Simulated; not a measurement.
## GaP (R-3m): relaxing the cell for a phonon run

Task: relax GaP (R-3m) tightly.

Method: DFT LDA, scalar-relativistic, plane waves, PseudoDojo norm-conserving pseudopotentials.

### Step 1. The structure

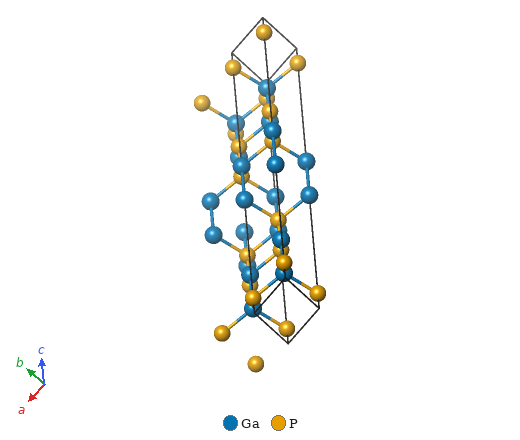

The cell as given, from a free direction (gallium blue, phosphorus orange). 2×1×1 cells are drawn. This picture shows the conventional cell, with its axes. Bonds to atoms that aren't drawn are left out. Some periodic images of atoms are drawn too.

As a file:

```cif
data_structure
_symmetry_space_group_name_H-M 'R-3m:H'
_symmetry_Int_Tables_number 166
_cell_length_a 3.8860
_cell_length_b 3.8860
_cell_length_c 19.2924
_cell_angle_alpha 90.000
_cell_angle_beta 90.000
_cell_angle_gamma 120.000
_cell_volume 252.31
loop_
_atom_site_label
_atom_site_type_symbol
_atom_site_symmetry_multiplicity
_atom_site_Wyckoff_symbol
_atom_site_fract_x
_atom_site_fract_y
_atom_site_fract_z
_atom_site_occupancy
Ga1 Ga 6 c 0.33333 0.66667 0.10204 1
P1 P 6 c 0.00000 0.00000 0.05739 1
```

### Step 2. A coarse first look

A quick single point on a coarse mesh tells whether the cell has a gap and how far it is from rest, which sets the k mesh and smearing that follow.

input.yaml reads:

```yaml
crystal:
  lattice:
    - [1.9430151755, 1.1218003346, 6.4308101003]
    - [-1.9430151755, 1.1218003346, 6.4308101003]
    - [0.0, -2.2436006692, 6.4308101003]
  atoms:
    - { symbol: Ga, position: [0.435372, 0.435372, 0.435372] }
    - { symbol: Ga, position: [0.564628, 0.564628, 0.564628] }
    - { symbol: P, position: [0.057389, 0.057389, 0.057389] }
    - { symbol: P, position: [0.942611, 0.942611, 0.942611] }
kpoints:
  mp_grid: { grid: [6, 6, 6] }
hamiltonian:
  xc: lda
  pseudopotentials: { kind: nc, accuracy: standard }
scf:
  occupations: { method: gaussian, width: 0.1 }
output:
  forces: true
  stress: true
  eigenvalues: true
```

Started as:

```
$ dft run input.yaml --threads 4 --pin off --max-ram 7168MiB --backend cpu --events-out ev --progress --plain --runs-dir out
```

Numbers of over 12 decimals in the logs are rounded to 6 here.

Output:

```text
[...]
P = ⅓ Tr σ = -4.8902 GPa (-48.902 kbar)
--- Band table (eV; the first three rows and the last of 32) ---
  k-point 0: bands = [... 14 lower, 5.4319, 6.9206, 7.2192, 7.2192, 8.1806, 8.5080, 9.9055, 10.8003]
  k-point 1: bands = [... 14 lower, 5.1096, 5.1310, 6.4342, 6.6128, 9.3167, 9.5771, 9.8825, 11.4952]
  k-point 2: bands = [... 14 lower, 2.7935, 4.6009, 5.2858, 5.7903, 8.9649, 9.7830, 10.3961, 11.9106]
  k-point 31: bands = [... 14 lower, 5.5243, 5.5243, 6.9610, 6.9610, 8.1811, 9.4439, 10.9982, 10.9982]
[key lines of the parts left out:]
SCF converged after 7 iterations
Free energy (F): -4535.491161 eV
Fermi energy:    7.569613 eV
```

Run time: 6.7 s. Hardware: 4 threads of Arm Neoverse N1, shared host; peak memory 0.55 GiB.

This step gave:

```
pressure           : -4.890 GPa
volume per atom    : 21.03 Å³
gap on the k-mesh  : 0.7062 eV
direct gap on mesh : 0.9614 eV
```

The coarse mesh shows a gap of 0.71 eV and a pressure of -4.9 GPa.

### Step 3. Relaxation

The cell and atoms are relaxed, since residual forces and stress would shift the frequencies.

input.yaml, the sections that differ from step 2:

```yaml
kpoints:
  mp_grid: { grid: [9, 9, 9] }
scf:
  occupations: { method: gaussian, width: 0.02 }
relax:
  adjacent_minimum: "off"
  f_tol: 0.005
  max_steps: 80
  cell: { stress_tol: 0.05 }
# crystal, hamiltonian, output: as in step 2
```

Output:

```text
[...]
Crystal: 4 atoms, lattice volume = 84.102 Å³
Basis set: ecut = 1088.45545 eV, 6875 PW (Γ), FFT grids on a1−a3, a2−a3, a3
Bands: 22, of which v1, the nominal top of the filled ones, is band 18 counted from 1 (17 counted from 0)
Symmetry: 12 space group operations
[...]
k-points: 85 of 729
[...]
SCF iter   1: F=—  HF=-4535.864921 eV  |F-HF|=—  |Δ(HF+E_count)|=         —  Δρ=3.74e-2  dr2=1.30e0  ethr=3.10e-3  ⟨swp⟩=7.3  Hψ=9914  notcnv=0
[...]
SCF iter   7: F=-4535.507962 eV  HF=-4535.507962 eV  |F-HF|=3.77e-8  |Δ(HF+E_count)|=   3.77e-7  Δρ=9.56e-6  dr2=5.27e-8  ethr=2.78e-10  ⟨swp⟩=5.1  Hψ=10814  notcnv=0
SCF 1 converged in 7 iterations: F = -4535.507962 eV  dr2 = 5.27e-8
relax step   1: F+E_penalty+E_count = -4535.50796210 eV  Δ(F+E_penalty+E_count) = +0.000e0 eV  max|allowed force component| = 1.130e-1 eV/Å  Δτ_max = 0.0000 Å  P = -4.894 GPa  Ω = 84.102 Å³  (7 SCF iters, dr2 threshold 1.00e-7 eV, accepted)
Crystal: 4 atoms, lattice volume = 79.923 Å³
Basis set: ecut = 1088.45545 eV, 6515 PW (Γ), FFT grids on a1−a3, a2−a3, a3
[...]
iter 1 solved again at ethr=2.71e-5 eV; its pass at ethr=3.10e-3 eV (dr2=9.74e-3 eV) is discarded
[...]
SCF iter   6: F=-4535.595430 eV  HF=-4535.595430 eV  |F-HF|=7.55e-9  |Δ(HF+E_count)|=   1.98e-7  Δρ=5.61e-6  dr2=1.24e-8  ethr=1.11e-9  ⟨swp⟩=6.3  Hψ=8691  notcnv=0
SCF 2 converged in 6 iterations: F = -4535.595430 eV  dr2 = 1.24e-8
relax step   2: F+E_penalty+E_count = -4535.59542955 eV  Δ(F+E_penalty+E_count) = -8.747e-2 eV  max|allowed force component| = 1.011e-1 eV/Å  Δτ_max = 0.0145 Å  P = -1.511 GPa  Ω = 79.923 Å³  energy of the carried Pulay correction = +7.373e-4 eV  (6 SCF iters, dr2 threshold 4.00e-7 eV, accepted)
Crystal: 4 atoms, lattice volume = 78.228 Å³
Basis set: ecut = 1088.45545 eV, 6345 PW (Γ), FFT grids on a1−a3, a2−a3, a3
[...]
SCF iter   5: F=-4535.603096 eV  HF=-4535.603096 eV  |F-HF|=3.82e-8  |Δ(HF+E_count)|=   2.71e-7  Δρ=1.27e-5  dr2=8.13e-8  ethr=1.11e-9  ⟨swp⟩=6.9  Hψ=9032  notcnv=0
SCF 3 converged in 5 iterations: F = -4535.603096 eV  dr2 = 8.13e-8
relax step   3: F+E_penalty+E_count = -4535.60309644 eV  Δ(F+E_penalty+E_count) = -7.667e-3 eV  max|allowed force component| = 2.847e-2 eV/Å  Δτ_max = 0.0058 Å  P = +0.239 GPa  Ω = 78.228 Å³  energy of the carried Pulay correction = +1.047e-3 eV  (5 SCF iters, dr2 threshold 4.00e-7 eV, accepted)
[...]
relax step   4: F+E_penalty+E_count = -4535.60333905 eV  Δ(F+E_penalty+E_count) = -2.426e-4 eV  max|allowed force component| = 4.457e-3 eV/Å  Δτ_max = 0.0023 Å  P = +0.004 GPa  Ω = 78.433 Å³  energy of the carried Pulay correction = +1.009e-3 eV  (3 SCF iters, dr2 threshold 3.63e-7 eV, accepted)
[...]
relax step   5: F+E_penalty+E_count = -4535.60285511 eV  Δ(F+E_penalty+E_count) = +4.839e-4 eV  max|allowed force component| = 4.442e-3 eV/Å  Δτ_max = 0.0000 Å  P = -0.017 GPa  Ω = 78.433 Å³  stress off target by 6.90e-2 GPa  SCF on the basis re-selected at this cell (its energy is not comparable with the rows above)  (5 SCF iters)
[...]
relax step   6: F+E_penalty+E_count = -4535.60286707 eV  Δ(F+E_penalty+E_count) = -1.196e-5 eV  max|allowed force component| = 8.043e-5 eV/Å  Δτ_max = 0.0004 Å  P = -0.002 GPa  Ω = 78.422 Å³  energy of the carried Pulay correction = +2.060e-6 eV  (3 SCF iters, dr2 threshold 1.19e-8 eV, accepted)
[...]
SCF iter   1: F=—  HF=-4535.602750 eV  |F-HF|=—  |Δ(HF+E_count)|=         —  Δρ=2.94e-6  dr2=7.61e-9  ethr=4.75e-7  ⟨swp⟩=3.1  Hψ=15663  notcnv=0
eigensolver tolerance schedule: the retry pair's looser diagonalisation over-reported the residual by 22496.60 of it (diagonalisation noise at an unbounded share of the residual, at the tolerance the schedule requests for it); recorded, not acted on — ethr = c·dr2/N_el stays at c = 1.0e-1
[...]
SCF iter   2: F=—  HF=-4535.602864 eV  |F-HF|=—  |Δ(HF+E_count)|=   1.14e-4  Δρ=1.58e-6  dr2=2.03e-9  ethr=2.11e-11  ⟨swp⟩=4.0  Hψ=5165  notcnv=0
[...]
SCF iter   4: F=-4535.602864 eV  HF=-4535.602864 eV  |F-HF|=3.64e-12  |Δ(HF+E_count)|=  5.46e-12  Δρ=1.48e-7  dr2=1.17e-11  ethr=1.00e-12  ⟨swp⟩=4.3  Hψ=8407  notcnv=0
SCF 7 converged in 4 iterations: F = -4535.602864 eV  dr2 = 1.17e-11
relax step   7: F+E_penalty+E_count = -4535.60286437 eV  Δ(F+E_penalty+E_count) = +2.700e-6 eV  max|allowed force component| = 9.077e-5 eV/Å  Δτ_max = 0.0000 Å  P = -0.002 GPa  Ω = 78.422 Å³  stress off target by 3.62e-3 GPa  SCF on the basis re-selected at this cell (its energy is not comparable with the rows above)  (4 SCF iters)
[...]
SCF converged after 4 iterations
Free energy (F): -4535.602864 eV
[...]
Internal energy: -4535.602864 eV  (E = F + TS)
E sigma→0 (E₀):  -4535.602864 eV
Fermi energy:    8.481775 eV
[...]
--- Forces (eV/Å), atoms counted from 1 ---
  atom   1  Ga     0.00000000     0.00000000    -0.00003468
  atom   2  Ga    -0.00000000    -0.00000000     0.00003468
  atom   3  P     -0.00000000     0.00000000    -0.00009077
  atom   4  P      0.00000000    -0.00000000     0.00009077
  max |Σ_I F_I| component: 1.39e-17 eV/Å
--- Stress (GPa, compression-positive) ---
       -0.003618       0.000000       0.000000
        0.000000      -0.003618       0.000000
        0.000000       0.000000       0.000002
  P = ⅓ Tr σ = -0.0024 GPa (-0.024 kbar)
--- Band table (eV; the first three rows and the last of 85) ---
  k-point 0: bands = [... 14 lower, 6.2640, 7.8592, 8.1079, 8.1079, 9.2533, 9.9599, 10.8290, 11.7206]
  k-point 1: bands = [... 14 lower, 6.0882, 6.9192, 7.6190, 7.7562, 10.0475, 10.3753, 11.0494, 12.0196]
  k-point 2: bands = [... 14 lower, 5.1340, 5.7085, 6.9608, 7.0930, 10.3197, 10.6420, 11.0341, 13.0101]
  k-point 84: bands = [... 14 lower, 5.4790, 6.1339, 7.0280, 7.6325, 10.0737, 10.9452, 11.9095, 12.1893]
--- Relaxed structure (5 steps of the walk, 5 accepted, 2 SCFs on fresh bases) ---
  F+E_penalty+E_count = -4535.60286437 eV   max|allowed force component| = 9.077e-5 eV/Å   (the final SCF, on the basis selected at the relaxed cell)
  cell:  # Å, volume = 78.4219 Å³
    - [1.896902, 1.095177, 6.291540]
    - [-1.896902, 1.095177, 6.291540]
    - [0, -2.190353, 6.291540]
  atoms:
    - { symbol: Ga, position: [0.435919, 0.435919, 0.435919] }
    - { symbol: Ga, position: [0.564081, 0.564081, 0.564081] }
    - { symbol: P, position: [0.058043, 0.058043, 0.058043] }
    - { symbol: P, position: [0.941957, 0.941957, 0.941957] }
```

It took 1.8 min on 4 threads; peak memory 0.8 GiB; 6.9 min of CPU time.

The steps of the relaxation:

```tsv
step	energy less that of the first step (eV)	largest force component (eV/Å)	pressure (GPa)	volume (Å³)
1	0.0000	0.1130	-4.89	84.10
2	-0.0875	0.1011	-1.51	79.92
3	-0.0951	0.0285	0.24	78.23
4	-0.0954	0.0045	0.00	78.43
5*	-0.0949	0.0044	-0.02	78.43
6	-0.0949	0.0001	0.00	78.42
7*	-0.0949	0.0001	0.00	78.42
```

Relaxation steps marked * repeat the geometry before them on a plane-wave basis chosen anew for their cell, so energy and pressure can jump there.

Forces are held to the 12 operations that the run works with; a distortion that breaks them can't arise in this run.

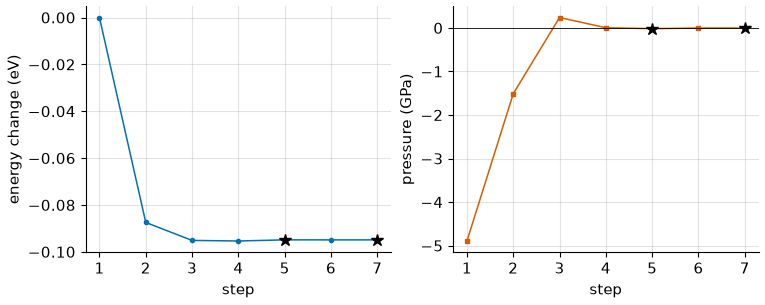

Energy and pressure along the relaxation. Stars mark steps on a basis chosen anew.

```tsv
conventional cell, symmetrised	before	after	change
a (Å)	3.886	3.794	-2.4 %
b (Å)	3.886	3.794	-2.4 %
c (Å)	19.292	18.875	-2.2 %
volume (Å³/atom)	21.03	19.61	-6.8 %
```

The atoms that moved most (Å, as changes of fractional coordinates times the final cell):

```tsv
atom	dx	dy	dz	length
P3	0.000	0.000	0.012	0.012
P4	0.000	0.000	-0.012	0.012
Ga2	0.000	0.000	-0.010	0.010
Ga1	0.000	0.000	0.010	0.010
```

Numbers from this step:

```yaml
pressure: -0.002411 GPa
gap_on_the_k_mesh: 0.7484 eV
volume_per_atom: 19.61 Å³
direct_gap_on_mesh: 1.145 eV
```

In this step the volume went from 21.03 to 19.61 Å³/atom.

### Step 4. Tight relaxation

Phonons need a cell at rest on their own settings, so the relaxation is repeated with tight tolerances on forces and stress, using the mesh and the filling of the phonon run that follows.

input.yaml, the sections that differ from step 3:

```yaml
crystal:
  lattice:
    - [1.8969017321, 1.0951767256, 6.2915397606]
    - [-1.8969017321, 1.0951767256, 6.2915397606]
    - [0.0, -2.1903534513, 6.2915397606]
  atoms:
    - { symbol: Ga, position: [0.4359191569, 0.4359191569, 0.4359191569] }
    - { symbol: Ga, position: [0.5640808431, 0.5640808431, 0.5640808431] }
    - { symbol: P, position: [0.0580433647, 0.0580433647, 0.0580433647] }
    - { symbol: P, position: [0.9419566353, 0.9419566353, 0.9419566353] }
scf:
  occupations: { method: fixed }
relax:
  adjacent_minimum: "off"
  f_tol: 0.001
  max_steps: 60
  cell: { stress_tol: 0.01 }
# kpoints, hamiltonian, output: as in step 3
```

Output:

```text
[...]
Crystal: 4 atoms, lattice volume = 78.422 Å³
Basis set: ecut = 1088.45545 eV, 6357 PW (Γ), FFT grids on a1−a3, a2−a3, a3
Bands: 22, of which v1, the nominal top of the filled ones, is band 18 counted from 1 (17 counted from 0)
[... 1 set-up line as in the run before ...]
[...]
k-points: 85 of 729
[...]
--- Relaxed structure (1 steps of the walk, 1 accepted, 1 SCFs on fresh bases) ---
[...]
cell:  # Å, volume = 78.4219 Å³
    - [1.896902, 1.095177, 6.291540]
    - [-1.896902, 1.095177, 6.291540]
    - [0.0, -2.190353, 6.291540]
  atoms:
    - { symbol: Ga, position: [0.435919, 0.435919, 0.435919] }
    - { symbol: Ga, position: [0.564081, 0.564081, 0.564081] }
    - { symbol: P, position: [0.058043, 0.058043, 0.058043] }
    - { symbol: P, position: [0.941957, 0.941957, 0.941957] }
[key lines of the parts left out:]
SCF converged after 6 iterations
Free energy (F): -4535.602864 eV
Fermi energy:    8.107893 eV
P = ⅓ Tr σ = -0.0024 GPa (-0.024 kbar)
```

It took 37 s on 4 threads; peak memory 0.75 GiB.

Little changed from the start: no atom moved by 0.005 Å and no cell edge by 0.1 %.

Numbers from this step:

```yaml
pressure: -0.002412 GPa
gap_on_the_k_mesh: 0.7483 eV
```

The largest force component left is 0.092 meV/Å and the pressure is -0.002 GPa, within the tolerances set. The cell now holds 19.61 Å³/atom.

### Step 5. What came out

```
space group after relaxation (within 0.01 Å) : R-3m
lattice constant a                           : 3.794 Å
lattice constant b                           : 3.794 Å
lattice constant c                           : 18.875 Å
volume per atom                              : 19.6 Å³
gap on the k-mesh                            : 0.748 eV
```

The largest force component left is 0.092 meV/Å and the pressure is -0.002 GPa, within the tolerances set. The cell now holds 19.61 Å³/atom. The relaxation keeps the symmetry of its start, so it says nothing on stability against lower symmetry.

[Logs are printed without paths, hosts, clocks, repeated set-up lines and the standing remarks that a program may print on its own settings, such as how far it seeks lower states.]

[Hosts, paths, dates, database ids (printed as entryN), source tags and the programs' standing remarks are cut or masked in the printed files.]
